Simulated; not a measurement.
# Sr interstitial in SrO: how the atoms around it move

A Sr interstitial in SrO, a crystal with space group Fm3̄m: neutral, in a supercell of 55 atoms. The atoms were relaxed with r²SCAN.

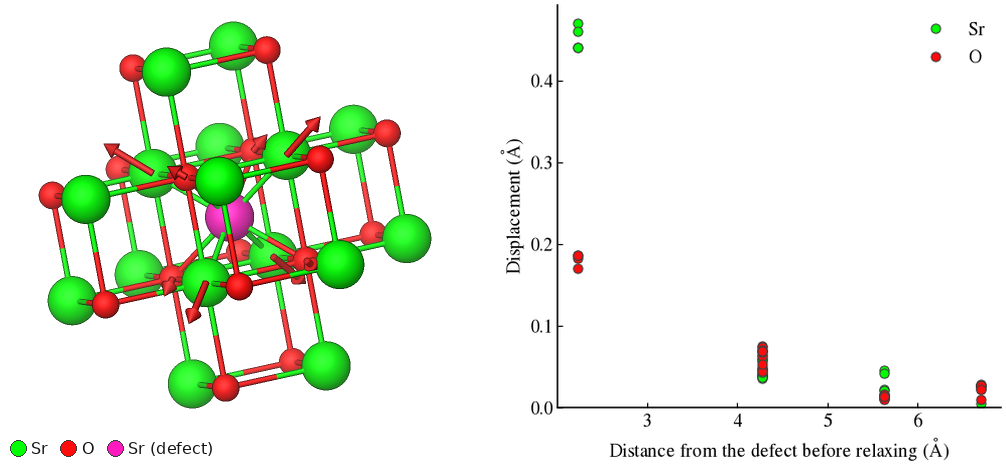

Left: the surroundings of the defect before relaxing, with arrows 3 times as long as the displacements. Right: how far each other atom moves.

The nearest neighbours of the Sr atom are four Sr and four O. Their distance from it grows from 2.23 to 2.50 Å on average. They don't all do so alike: afterwards they lie between 2.32 and 2.69 Å away. The largest displacement of another atom is 0.47 Å; beyond 5.5 Å, half the shortest distance between a defect and its periodic image, no atom moves by more than 0.05 Å.

The run (relaxation of atoms, r2SCAN, Sr28O27, 55 atoms, k-mesh 1×1×1, cutoff 500 eV) took 4.6 min on 8 threads of Arm Neoverse N1, shared host.
